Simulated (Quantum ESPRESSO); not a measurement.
# Band structure of MoS₂

MoS₂ (space group R3m, No. 160), a = 3.160 Å and c = 18.450 Å. The bands below were computed with PBE and spin–orbit coupling in Quantum ESPRESSO (a plane-wave cutoff of 980 eV). Dots are the computed points. Zero is the top of the valence band.

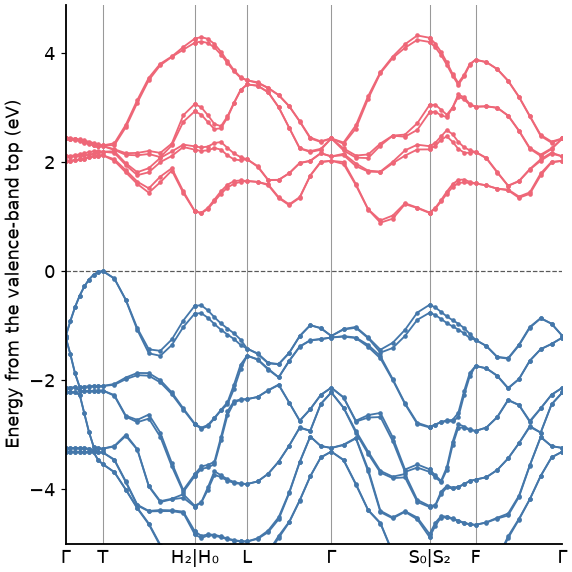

On the lines shown, the highest filled state is at T, the lowest empty one between S₀ and Γ (about 50 % of the way from S₀). The gap between them is 0.89 eV and indirect; the smallest vertical gap is 1.68 eV, at S₀. Gaps from PBE tend to fall short of measured ones, often by a third or more.

| point | highest filled (eV) | lowest empty (eV) | difference (eV) |
| --- | --- | --- | --- |
| Γ | −1.19 | 2.02 | 3.21 |
| T | 0.00 | 2.12 | 2.12 |
| H₂ | −0.64 | 1.10 | 1.73 |
| H₀ | −0.64 | 1.10 | 1.73 |
| L | −1.42 | 1.65 | 3.08 |
| S₀ | −0.62 | 1.07 | 1.68 |
| S₂ | −0.62 | 1.07 | 1.68 |
| F | −1.26 | 1.61 | 2.87 |

Measured cost of this study's runs, whether or not they are used above (Quantum ESPRESSO's pw.x, PBE, spin-orbit, MoS2, 3 atoms, cutoff 72 Ry), all on 4 MPI ranks of Arm Neoverse V1, shared host:

| run | k-mesh | wall time |
| --- | --- | --- |
| SCF | 8×8×8 | 6 min |
| bands at fixed density | – | 1.7 min |

Each time is that of one step. Some steps read the files of earlier runs, which need not all be listed here.

[This study's Quantum ESPRESSO runs used version 7.5.]
